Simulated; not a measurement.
# VO2F (Cc): F_O (site 2), q = 0

How does the lattice of VO2F (Cc) respond to F_O (site 2) at charge 0, and which states lie at the filling edge? The model is a cell of 64 host atoms with 1 O taken out and 1 F put in.

Calculated with an electronic-structure code; plane-wave PAW DFT, PBEsol; relaxation and single points of a defect supercell.

## (1) Set-up

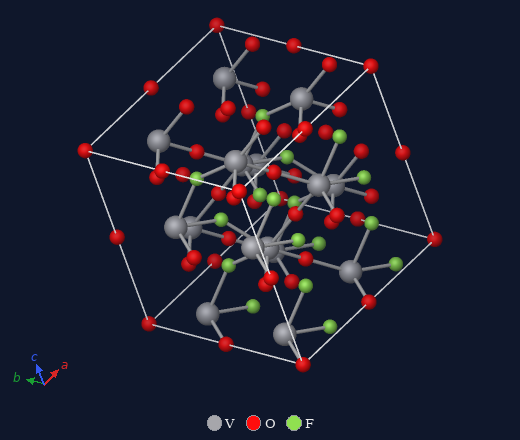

The cell as given, from a free direction (vanadium grey, oxygen red, fluorine green). Bonds to atoms that aren't drawn are left out. Some periodic images of atoms are drawn too.

The cell holds 64 atoms: 16 V, 31 O and 17 F. Cell: a = 10.492 Å, b = 10.492 Å, c = 10.358 Å, α = 119.4°, β = 119.4°, γ = 58.5°. It derives from VO2F (space group Cc). Nearest the centre at fractional (0.550, 0.745, 0.555): F61 at 0.00 Å, V58 at 1.61 Å, V17 at 2.23 Å, O14 at 2.59 Å, O60 at 2.63 Å, F32 at 2.64 Å, F64 at 2.64 Å, F23 at 2.65 Å.

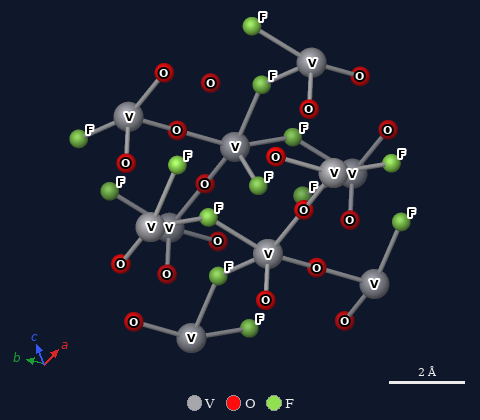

The atoms within 5 Å of the centre. Bonds to atoms that aren't drawn are left out.

Screening for the image-charge correction: ε∞ = principal values (4.32, 4.78, 6.43), ε0 = principal values (7.47, 17.42, 45.45), from a response run on this crystal (DFPT, PBEsol) at that run's own cell.

The cell's shortest repeat is 10.3 Å.

Spin is on, and the cell's moment is fixed at 1 μB.

## (2) Relaxing the atoms, PBEsol

Each atom starts 0.05 Å or so off its site in a random direction. Forces are taken at one point at (¼, ¼, ¼). The electron count is odd, so at least one spin is unpaired; this run locks the moment at 1 μB.

Contents of q0_M1.relax/input.yaml:

```yaml
crystal:
  lattice:
    - [9.1549039, -5.12504429, -0.00491974]
    - [9.1549039, 5.12504429, -0.00491974]
    - [-5.82112496, 0.0, 8.56778155]
  atoms:
    - { symbol: V, position: [0.38322631, 0.11783034, 0.39806361] }
    - { symbol: V, position: [0.11783034, 0.38322631, 0.14806361] }
    - { symbol: O, position: [0.24473451, 0.04972783, 0.30481959] }
    - { symbol: O, position: [-0.00486438, 0.51556765, 0.27941629] }
    - { symbol: O, position: [0.04972783, 0.24473451, 0.05481959] }
    - { symbol: O, position: [0.51556765, -0.00486438, 0.02941629] }
    - { symbol: F, position: [0.27176588, 0.30079637, 0.33587651] }
    - { symbol: F, position: [0.30079637, 0.27176588, 0.08587651] }
    - { symbol: V, position: [0.38322631, 0.11783034, 0.89806361] }
    - { symbol: V, position: [0.11783034, 0.38322631, 0.64806361] }
    - { symbol: O, position: [0.24473451, 0.04972783, 0.80481959] }
    - { symbol: O, position: [-0.00486438, 0.51556765, 0.77941629] }
    - { symbol: O, position: [0.04972783, 0.24473451, 0.55481959] }
    - { symbol: O, position: [0.51556765, -0.00486438, 0.52941629] }
    - { symbol: F, position: [0.27176588, 0.30079637, 0.83587651] }
    - { symbol: F, position: [0.30079637, 0.27176588, 0.58587651] }
    - { symbol: V, position: [0.38322631, 0.61783034, 0.39806361] }
    - { symbol: V, position: [0.11783034, 0.88322631, 0.14806361] }
    - { symbol: O, position: [0.24473451, 0.54972783, 0.30481959] }
    - { symbol: O, position: [-0.00486438, 1.01556765, 0.27941629] }
    - { symbol: O, position: [0.04972783, 0.74473451, 0.05481959] }
    - { symbol: O, position: [0.51556765, 0.49513562, 0.02941629] }
    - { symbol: F, position: [0.27176588, 0.80079637, 0.33587651] }
    - { symbol: F, position: [0.30079637, 0.77176588, 0.08587651] }
    - { symbol: V, position: [0.38322631, 0.61783034, 0.89806361] }
    - { symbol: V, position: [0.11783034, 0.88322631, 0.64806361] }
    - { symbol: O, position: [0.24473451, 0.54972783, 0.80481959] }
    - { symbol: O, position: [-0.00486438, 1.01556765, 0.77941629] }
    - { symbol: O, position: [0.04972783, 0.74473451, 0.55481959] }
    - { symbol: O, position: [0.51556765, 0.49513562, 0.52941629] }
    - { symbol: F, position: [0.27176588, 0.80079637, 0.83587651] }
    - { symbol: F, position: [0.30079637, 0.77176588, 0.58587651] }
    - { symbol: V, position: [0.88322631, 0.11783034, 0.39806361] }
    - { symbol: V, position: [0.61783034, 0.38322631, 0.14806361] }
    - { symbol: O, position: [0.74473451, 0.04972783, 0.30481959] }
    - { symbol: O, position: [0.49513562, 0.51556765, 0.27941629] }
    - { symbol: O, position: [0.54972783, 0.24473451, 0.05481959] }
    - { symbol: O, position: [1.01556765, -0.00486438, 0.02941629] }
    - { symbol: F, position: [0.77176588, 0.30079637, 0.33587651] }
    - { symbol: F, position: [0.80079637, 0.27176588, 0.08587651] }
    - { symbol: V, position: [0.88322631, 0.11783034, 0.89806361] }
    - { symbol: V, position: [0.61783034, 0.38322631, 0.64806361] }
    - { symbol: O, position: [0.74473451, 0.04972783, 0.80481959] }
    - { symbol: O, position: [0.49513562, 0.51556765, 0.77941629] }
    - { symbol: O, position: [0.54972783, 0.24473451, 0.55481959] }
    - { symbol: O, position: [1.01556765, -0.00486438, 0.52941629] }
    - { symbol: F, position: [0.77176588, 0.30079637, 0.83587651] }
    - { symbol: F, position: [0.80079637, 0.27176588, 0.58587651] }
    - { symbol: V, position: [0.88322631, 0.61783034, 0.39806361] }
    - { symbol: V, position: [0.61783034, 0.88322631, 0.14806361] }
    - { symbol: O, position: [0.74473451, 0.54972783, 0.30481959] }
    - { symbol: O, position: [0.49513562, 1.01556765, 0.27941629] }
    - { symbol: O, position: [0.54972783, 0.74473451, 0.05481959] }
    - { symbol: O, position: [1.01556765, 0.49513562, 0.02941629] }
    - { symbol: F, position: [0.77176588, 0.80079637, 0.33587651] }
    - { symbol: F, position: [0.80079637, 0.77176588, 0.08587651] }
    - { symbol: V, position: [0.88322631, 0.61783034, 0.89806361] }
    - { symbol: V, position: [0.61783034, 0.88322631, 0.64806361] }
    - { symbol: O, position: [0.74473451, 0.54972783, 0.80481959] }
    - { symbol: O, position: [0.49513562, 1.01556765, 0.77941629] }
    - { symbol: F, position: [0.54972783, 0.74473451, 0.55481959] }
    - { symbol: O, position: [1.01556765, 0.49513562, 0.52941629] }
    - { symbol: F, position: [0.77176588, 0.80079637, 0.83587651] }
    - { symbol: F, position: [0.80079637, 0.77176588, 0.58587651] }
  host:
    repeats: [2, 2, 2]
    atoms:
      - { symbol: V, position: [0.76645262, 0.23566067, 0.79612723] }
      - { symbol: V, position: [0.23566067, 0.76645262, 0.29612723] }
      # ... 6 more atoms of the perfect host
basis:
  ecutwfc: 420
  xc_grid: 2
hamiltonian:
  xc: pbesol
kpoints:
  mp_grid: { grid: [1, 1, 1], shift: [0.25, 0.25, 0.25] }
magnetization:
  spin_polarized: true
  initial_magnetization: 1
  spin_locking: { lock_magnetization: hard }
scf:
  occupations: { method: fixed }
  max_iter: 60
output:
  forces: true
  charged_corrections:
    epsilon: [[5.36, 0.0, -1.05], [0.0, 4.78, 0.0], [-1.05, 0.0, 5.39]]
    static_epsilon: [[25.77, 0.0, -18.98], [0.0, 17.42, 0.0], [-18.98, 0.0, 27.15]]
    defect_position: [0.549728, 0.744735, 0.55482]
relax:
  f_tol: 0.02
  max_steps: 80
  random_displacement: { amplitude: 0.05, seed: 7166 }
checkpoint:
  write: "../q0_M1.relax.run"
  compress: false
  write_wavefunctions: true
  write_every: 100000
```

Started as:

```console
$ dft run input.yaml --threads 4 --pin off --max-ram 7536MiB --backend cpu --events-out ev --progress --plain --runs-dir out
```

Numbers of over 12 decimals in the logs are rounded to 6 here.

Log:

```text
[... repeated set-up lines and file paths are left out, and long positions are rounded to six places ...]
Engine: dft, aarch64-unknown-linux-gnu
Pseudopotentials: kind: paw
Pseudopotential: V, paw, valence charge 13, recommended cutoff 420 eV (normal), V.paw
Pseudopotential: O, paw, valence charge 6, recommended cutoff 420 eV (normal), O.paw
Pseudopotential: F, paw, valence charge 7, recommended cutoff 420 eV (normal), F.paw
Functional definition: PBEsol
  exchange = pbesol_x
  correlation = pbesol_c
Crystal: 64 atoms, lattice volume = 803.695 Å³
Basis set: ecut = 420 eV, 15709 PW (Γ), exchange–correlation on 144×144×144 points (8 copies of the dense FFT grid, shifted against one another)
Bands: 321, of which v1, the nominal top of the filled ones, is band 257 counted from 1 (256 counted from 0)
Symmetry: 1 space group operations
k-points: 1
Non-local potential: V, projectors of the file, l = 0: 3, l = 1: 2, l = 2: 3, l = 3: 1
Non-local potential: O, projectors of the file, l = 0: 2, l = 1: 2, l = 2: 1
Non-local potential: F, projectors of the file, l = 0: 2, l = 1: 2, l = 2: 1
PAW form: soft (Blöchl's): semilocal exchange-correlation on the pseudo side does not see the compensation charge
PAW frozen core: V, regenerated for the run's functional, and the local potential with it (the file was generated under x = pbe(κ = 0.804, μ = 0.219515), c = pbe(β = 0.066725))
PAW frozen core: O, regenerated for the run's functional, and the local potential with it (the file was generated under x = pbe(κ = 0.804, μ = 0.219515), c = pbe(β = 0.066725))
PAW frozen core: F, regenerated for the run's functional, and the local potential with it (the file was generated under x = pbe(κ = 0.804, μ = 0.219515), c = pbe(β = 0.066725))
PAW one-centre angular grid: V, 590 points (default); XC on 64 Gauss nodes
PAW one-centre angular grid: O, 110 points (default); XC on 64 Gauss nodes
PAW one-centre angular grid: F, 110 points (default); XC on 64 Gauss nodes
Initial density: superposition of atomic densities (chi_scale 0.1, normalization cell, long waves kept (reshape's long-wave potential 0.35 eV rms))
Starting moments: Σ|m| = 1 μB on 64 of 64 sites
Initial wavefunctions: pseudopotential atomic-orbital guess
Functional: x = pbesol(κ = 0.804, μ = 0.123457), c = pbesol(β = 0.046)
SCF iter   1: F=—  HF=-77335.397448 eV  |F-HF|=—  |Δ(HF+E_count)|=         —  Δρ=2.29e-1 (↑2.29e-1 ↓2.29e-1)  dr2=2.27e3  dr2_m=2.36e-2  M=1.000 μB ∫|m|=1.014 μB  β_m=0.30  ethr=3.10e-3  ⟨swp⟩=5.0  Hψ=1806  notcnv=0  defer=116
preconditioner: auto → Resta (q_TF=auto, 2.532 Å⁻¹)  ε∞=7.8  [insulator: Δε(μ)=0.050 eV  Ē_g=9.870 eV  n_scr=210 (ndim 8)  ℏωp=25.7 eV  f_vac=0.096  ε∞_Penn≈7.8]
spin=Collinear: Resta preconditioning applied to the charge; magnetization (m = ρ↑ − ρ↓) channel mixes plain (no charge-response kernel on spin).
SCF iter   2: F=—  HF=-77249.731506 eV  |F-HF|=—  |Δ(HF+E_count)|=    8.57e1  Δρ=1.07e-1 (↑1.06e-1 ↓1.07e-1)  dr2=2.76e2  dr2_m=5.21e-1  M=1.000 μB ∫|m|=1.070 μB  β_m=0.27  ethr=3.10e-3  ⟨swp⟩=4.0  Hψ=1904  notcnv=0  defer=118
SCF iter   3: F=—  HF=-77201.650789 eV  |F-HF|=—  |Δ(HF+E_count)|=    4.81e1  Δρ=5.46e-2 (↑5.46e-2 ↓5.35e-2)  dr2=6.48e1  dr2_m=4.17e-1  M=1.000 μB ∫|m|=1.100 μB  β_m=0.41  ethr=3.10e-3  ⟨swp⟩=3.0  Hψ=1698  notcnv=0  defer=120
SCF iter   4: F=—  HF=-77191.001658 eV  |F-HF|=—  |Δ(HF+E_count)|=    1.06e1  Δρ=3.26e-2 (↑3.26e-2 ↓2.26e-2)  dr2=2.44e1  dr2_m=5.11e-1  M=1.000 μB ∫|m|=1.152 μB  β_m=0.38  ethr=3.10e-3  ⟨swp⟩=3.0  Hψ=1185  notcnv=0  defer=122
SCF iter   5: F=—  HF=-77188.522468 eV  |F-HF|=—  |Δ(HF+E_count)|=    2.48e0  Δρ=1.59e-2 (↑1.59e-2 ↓1.28e-2)  dr2=7.82e0  dr2_m=1.58e-1  M=1.000 μB ∫|m|=1.135 μB  β_m=0.41  ethr=3.10e-3  ⟨swp⟩=2.0  Hψ=1189  notcnv=0  defer=124
SCF iter   6: F=—  HF=-77188.325512 eV  |F-HF|=—  |Δ(HF+E_count)|=   1.97e-1  Δρ=1.57e-2 (↑1.57e-2 ↓1.07e-2)  dr2=6.15e0  dr2_m=1.88e-1  M=1.000 μB ∫|m|=1.300 μB  β_m=0.37  ethr=1.52e-3  ⟨swp⟩=3.0  Hψ=1441  notcnv=0  defer=121
SCF iter   7: F=—  HF=-77187.837304 eV  |F-HF|=—  |Δ(HF+E_count)|=   4.88e-1  Δρ=8.92e-3 (↑8.92e-3 ↓6.95e-3)  dr2=2.23e0  dr2_m=7.67e-2  M=1.000 μB ∫|m|=1.308 μB  β_m=0.42  ethr=1.20e-3  ⟨swp⟩=3.5  Hψ=1172  notcnv=0  defer=122
SCF iter   8: F=—  HF=-77187.652953 eV  |F-HF|=—  |Δ(HF+E_count)|=   1.84e-1  Δρ=1.03e-2 (↑1.03e-2 ↓4.27e-3)  dr2=2.38e0  dr2_m=1.31e-1  M=1.000 μB ∫|m|=1.349 μB  β_m=0.38  ethr=4.34e-4  ⟨swp⟩=2.5  Hψ=883  notcnv=0  defer=123
SCF iter   9: F=—  HF=-77187.637636 eV  |F-HF|=—  |Δ(HF+E_count)|=   1.53e-2  Δρ=6.55e-3 (↑6.55e-3 ↓3.36e-3)  dr2=9.35e-1  dr2_m=6.32e-2  M=1.000 μB ∫|m|=1.340 μB  β_m=0.38  ethr=4.34e-4  ⟨swp⟩=2.0  Hψ=615  notcnv=0  defer=121
SCF iter  10: F=—  HF=-77187.607364 eV  |F-HF|=—  |Δ(HF+E_count)|=   3.03e-2  Δρ=4.65e-3 (↑4.65e-3 ↓1.74e-3)  dr2=3.86e-1  dr2_m=4.06e-2  M=1.000 μB ∫|m|=1.352 μB  β_m=0.41  ethr=1.82e-4  ⟨swp⟩=2.0  Hψ=807  notcnv=0  defer=125
SCF iter  11: F=—  HF=-77187.617931 eV  |F-HF|=—  |Δ(HF+E_count)|=   1.06e-2  Δρ=3.55e-3 (↑3.55e-3 ↓1.21e-3)  dr2=2.51e-1  dr2_m=2.15e-2  M=1.000 μB ∫|m|=1.354 μB  β_m=0.50  ethr=7.53e-5  ⟨swp⟩=2.5  Hψ=755  notcnv=0  defer=125
[...]
relax step   5: F+E_penalty+E_count = -77191.06112455 eV  Δ(F+E_penalty+E_count) = -8.442e-2 eV  max|allowed force component| = 2.388e-1 eV/Å  Δτ_max = 0.0549 Å  (10 SCF iters, dr2 threshold 3.86e-5 eV, accepted)
relax step   6: F+E_penalty+E_count = -77190.88754461 eV  Δ(F+E_penalty+E_count) = +1.736e-1 eV  max|allowed force component| = 7.024e-1 eV/Å  Δτ_max = 0.1504 Å  (13 SCF iters, dr2 threshold 5.32e-6 eV, rejected (line search))
relax step   7: F+E_penalty+E_count = -77191.09234970 eV  Δ(F+E_penalty+E_count) = -3.123e-2 eV  max|allowed force component| = 9.917e-2 eV/Å  Δτ_max = 0.0429 Å  (17 SCF iters, accepted)
relax step   8: F+E_penalty+E_count = -77191.08783920 eV  Δ(F+E_penalty+E_count) = +4.511e-3 eV  max|allowed force component| = 1.045e-1 eV/Å  Δτ_max = 0.0675 Å  (12 SCF iters, dr2 threshold 9.18e-7 eV, rejected (line search))
relax step   9: F+E_penalty+E_count = -77191.09749890 eV  Δ(F+E_penalty+E_count) = -5.149e-3 eV  max|allowed force component| = 1.137e-1 eV/Å  Δτ_max = 0.0302 Å  (15 SCF iters, accepted)
relax step  10: F+E_penalty+E_count = -77191.09605112 eV  Δ(F+E_penalty+E_count) = +1.448e-3 eV  max|allowed force component| = 7.210e-2 eV/Å  Δτ_max = 0.0500 Å  (12 SCF iters, dr2 threshold 2.23e-6 eV, rejected (line search))
relax step  11: F+E_penalty+E_count = -77191.10000528 eV  Δ(F+E_penalty+E_count) = -2.506e-3 eV  max|allowed force component| = 9.637e-2 eV/Å  Δτ_max = 0.0245 Å  (14 SCF iters, accepted)
relax step  12: F+E_penalty+E_count = -77191.10120250 eV  Δ(F+E_penalty+E_count) = -1.197e-3 eV  max|allowed force component| = 2.290e-2 eV/Å  Δτ_max = 0.0102 Å  (9 SCF iters, dr2 threshold 6.68e-6 eV, accepted)
relax step  13: F+E_penalty+E_count = -77191.09784428 eV  Δ(F+E_penalty+E_count) = +3.358e-3 eV  max|allowed force component| = 6.988e-2 eV/Å  Δτ_max = 0.0369 Å  (16 SCF iters, rejected (line search))
[...]
relax step  14: F+E_penalty+E_count = -77191.10178081 eV  Δ(F+E_penalty+E_count) = -5.783e-4 eV  max|allowed force component| = 1.138e-2 eV/Å  Δτ_max = 0.0124 Å  (16 SCF iters, accepted)
NSCF: frozen V_eff on 1 k-points
the band table was solved once a step of the walk had ended and its energy, with any forces and stress, was formed, with the checks that follow a solve (2403 applications of the Hamiltonian). They found nothing against the state; [...]
SCF converged after 16 iterations
Stability checked in part: among states of this total moment the steps that led to this state did not find it unstable. No probe was made; neither looks for a lower state of another moment (fixed_total_moment; see scf.lower_state_search)
Magnetization: 1.0000 μB (257.0000 up, 256.0000 down)
Absolute magnetization: 1.4458 μB (∫|ρ↑−ρ↓|, with the PAW one-centre terms)
Spin contamination: 0.0069 ħ² per cell (⟨S²⟩ above its minimum at these occupations)
Per-site moments (μB) at R_I (Å): [(0.116141, 0.665197), (0.061947, 0.673399), (-0.014535, 0.665197), [... 61 left out ...]
Free energy (F): -77191.101781 eV
Harris-Foulkes:  -77191.101781 eV  (|F-HF|=3.48e-9)
Internal energy: -77191.101781 eV  (E = F + TS)
E sigma→0 (E₀):  -77191.101781 eV
Fermi energy:    5.114184 (↑ 5.114184, ↓ 3.525077) eV
--- Per-component energies (eV) ---
  E_band       = -6402.111394
  E_kinetic    = 14242.873045
  E_local      = -50718.968096  (includes V_loc(G=0)·N_el)
  E_nonlocal   = 1949.292015
  E_hartree    = 20308.466518
  E_xc         = -5633.471535
  E_vxc        = -7214.054064  (∫ρ·V_xc dr)
  E_paw        = -25330.357579  (= ΣΔE_a)
  E_vpaw       = -5278.300811  (= ΣTr[D̂ρ^β])
  E_aug_tail   = 0.114186  (compensation charges beyond the density's cutoff)
  E_ewald      = -32013.260651
  E_core_change = 4.210316  (= ΣΔE_core)
  E_smearing   = -0.000000  (= −TS)
  E_closure    = -0.000000  (closes the sum)
  Σ components = -77191.101781   (vs F -77191.101781, Δ=0.00e0)
--- Forces (eV/Å), atoms counted from 1 ---
  atom   1  V      0.00399342     0.00041080    -0.00141044
  atom   2  V      0.00537049     0.01138017    -0.00498603
  [... 11 atoms left out ...]
  atom  14  O      0.00223295     0.00061854     0.00140849
  [... 2 atoms left out ...]
  atom  17  V     -0.00376055     0.00865908    -0.00099223
  [... 5 atoms left out ...]
  atom  23  F     -0.00013791     0.00023113    -0.00117505
  [... 6 atoms left out ...]
  atom  30  O     -0.00048831     0.00007252     0.00101417
  [... 1 atom left out ...]
  atom  32  F     -0.00147647     0.00462070     0.00193154
  [... 25 atoms left out ...]
  atom  58  V      0.00187460     0.00341562     0.00546999
  [... 1 atom left out ...]
  atom  60  O      0.00320220    -0.00222445    -0.00226241
  atom  61  F     -0.00035185    -0.00180814     0.00229835
  [... 1 atom left out ...]
  atom  63  F      0.00242593     0.00381732    -0.00395992
  atom  64  F     -0.00160034     0.00055385    -0.00162887
  max |Σ_I F_I| component: 2.17e-5 eV/Å
--- Band table (eV) ---
  k-point 0 ↑: bands = ["-60.7282", "-60.7203", "-60.4627", "-60.4449", [... 313 left out ...] "8.9876", "9.1925", "9.3536", "9.5262"]
  k-point 0 ↓: bands = ["-60.7274", "-60.6159", "-60.4622", "-60.4446", [... 313 left out ...] "9.0217", "9.2288", "9.3799", "9.5566"]
--- Relaxed structure (14 steps of the walk, 10 accepted, 0 SCFs on fresh bases) ---
  F+E_penalty+E_count = -77191.10178081 eV   max|allowed force component| = 1.138e-2 eV/Å
  atoms:
    - { symbol: V, position: [0.381284, 0.120804, 0.399071] }
    - { symbol: V, position: [0.104147, 0.389250, 0.152168] }
    [... 11 atoms left out ...]
    - { symbol: O, position: [0.515702, 0.002300, 0.536114] }
    [... 2 atoms left out ...]
    - { symbol: V, position: [0.381777, 0.616514, 0.395367] }
    [... 5 atoms left out ...]
    - { symbol: F, position: [0.271976, 0.802458, 0.341470] }
    [... 6 atoms left out ...]
    - { symbol: O, position: [0.517890, 0.494417, 0.527065] }
    [... 1 atom left out ...]
    - { symbol: F, position: [0.307521, 0.768142, 0.587514] }
    [... 25 atoms left out ...]
    - { symbol: V, position: [0.621677, 0.914771, 0.673870] }
    [... 1 atom left out ...]
    - { symbol: O, position: [0.500962, 1.015736, 0.782253] }
    - { symbol: F, position: [0.565659, 0.744550, 0.564388] }
    [... 1 atom left out ...]
    - { symbol: F, position: [0.781603, 0.794269, 0.831465] }
    - { symbol: F, position: [0.796781, 0.778397, 0.576011] }
```

It took 7.8 min on 4 threads of Arm Neoverse V2, shared host; peak memory 3 GiB.

The steps of the relaxation:

```tsv
step	energy less that of the first step (eV)	largest force component (eV/Å)
1	0.0000	10.2596
2	-2.1214	5.1536
3	-3.1303	1.2953
4	-3.3320	0.7816
5	-3.4164	0.2388
6	-3.2428	0.7024
7	-3.4476	0.0992
8	-3.4431	0.1045
9	-3.4528	0.1137
10	-3.4513	0.0721
11	-3.4553	0.0964
12	-3.4565	0.0229
13	-3.4531	0.0699
14	-3.4571	0.0114
```

Relaxation steps 6, 8, 10, 13 were tried and not accepted.

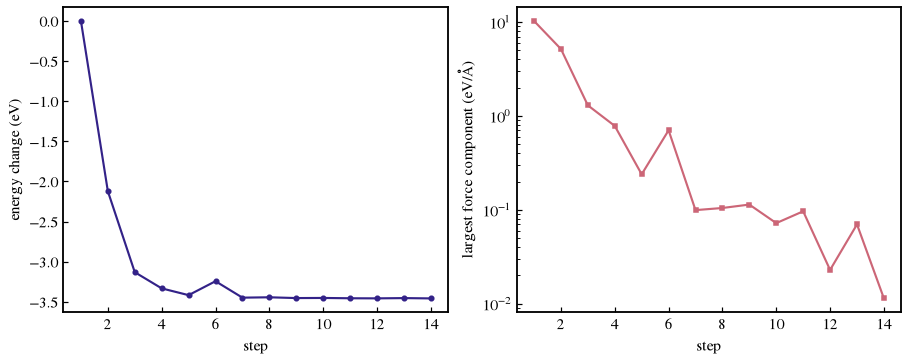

Energy and largest force along the relaxation.

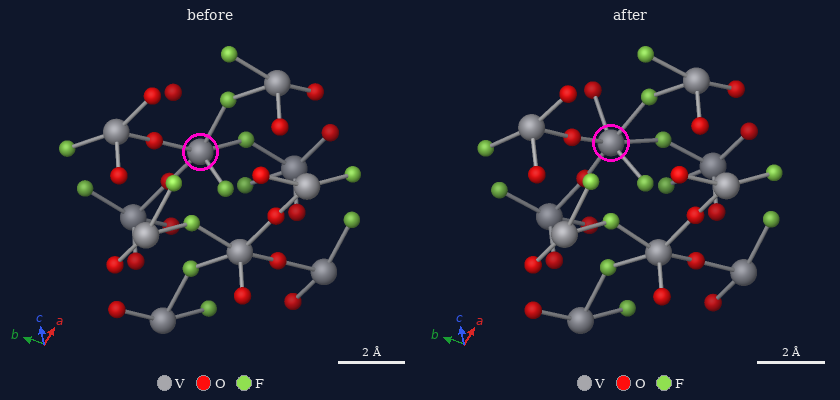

Before and after: the atoms that start within 5 Å of the centre. V58, which moves most, is ringed if it is among them. Bonds to atoms that aren't drawn are left out.

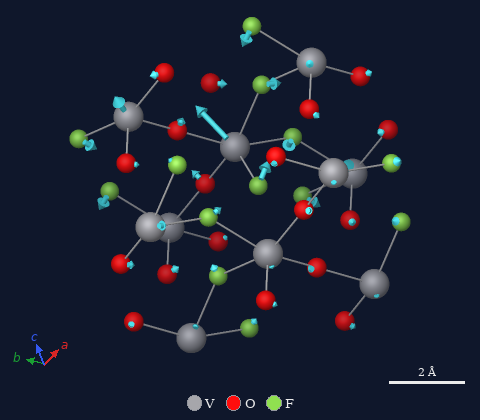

Displacements in the relaxation from the typed sites near the centre, exaggerated, the mean shift taken out; the longest in the cell stands for 0.32 Å. Bonds to atoms that aren't drawn are left out.

The atoms that moved most (Å, from the sites as typed, ahead of the random displacement, the mean shift of all atoms taken out):

```tsv
atom	dx	dy	dz	length
V58	0.178	0.141	0.221	0.317
V9	-0.086	0.027	0.136	0.163
F61	0.093	-0.083	0.082	0.149
V2	-0.090	0.101	0.035	0.139
F8	-0.001	0.095	-0.098	0.136
F64	0.086	0.054	-0.084	0.132
F56	0.039	0.075	-0.098	0.130
V49	-0.091	0.009	0.088	0.127
```

The largest force component ends at 0.0114 eV/Å, within the tolerance of 0.02 eV/Å. The energy fell by 3.46 eV, counted from the randomly displaced start.

Neighbours of F61 at the end:

```tsv
atom	distance (Å)
V58	1.810
V17	2.383
F64	2.568
F63	2.593
O14	2.611
O60	2.614
F32	2.708
O30	2.734
F23	2.762
O36	2.781
```

(Continued in part 2 of 2.)

[Logs are printed without paths, hosts, clocks, repeated set-up lines and the standing remarks that a program may print on its own settings, such as how far it seeks lower states.]

[Hosts, paths, dates, database ids (printed as entryN), source tags and the programs' standing remarks are cut or masked in the printed files.]

[A defect's name tells the site on which it was built; relaxed atoms can leave that site.]

[For some hosts the program warned that the k-mesh of the response run may be too coarse for force constants and the static dielectric constant; such warnings are not shown here.]
